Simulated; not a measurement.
# BP: gap against strain, [110]

BP, cubic, space group F4̄3m (No. 216), with a = 4.547 Å. The crystal was stretched or squeezed along [110] and left free in the directions perpendicular to that; bands by Quantum ESPRESSO with PBE. The gap is that between the band edges, searched over the whole zone.

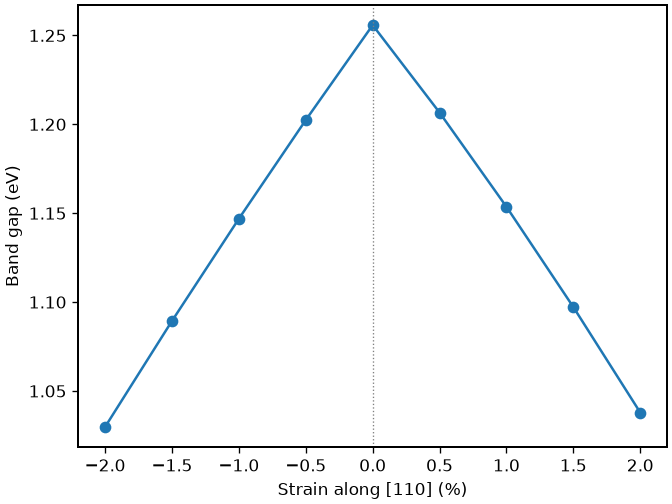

The gap is widest in the unstrained crystal, 1.26 eV, and narrows whichever way it is strained, by about 107 meV per percent of compression and 98 meV per percent of stretching at first. Band edges that are degenerate in the cubic crystal split under strain of either sign, which is why the gap has a peak at rest. PBE as a rule gives gaps that are too small; their change with strain is more reliable.

Unless a measurement is named, the values are calculated.

Wall times in the study that this comes from, which may hold more runs than are used here (Quantum ESPRESSO's pw.x, PBE, BP, 2 atoms, cutoff 40 Ry), all on 4 MPI ranks of Arm Neoverse V2, shared host:

| run | k-mesh | dense mesh | runs | wall time |
| --- | --- | --- | --- | --- |
| SCF | 6×6×6 | – | 1 | 1.2 s |
| cell relaxation | 8×8×8 | – | 1 | 4.3 s |
| SCF | 8×8×8 | – | 2 | 1.6 to 1.7 s each |
| states at fixed density | 16×16×16 | 16×16×16 | 1 | 6.7 s |
| bands at fixed density | – | – | 33 | 1.6 to 7.3 s each |
| relaxation of atoms | 8×8×8 | – | 12 | 4.6 to 5.5 s each |
| states at fixed density | 8×8×8 | 8×8×8 | 8 | 4.5 to 4.8 s each |

Each time is that of one step. Some steps read the files of earlier runs, which need not all be listed here.

[This study's Quantum ESPRESSO runs used version 7.5.]
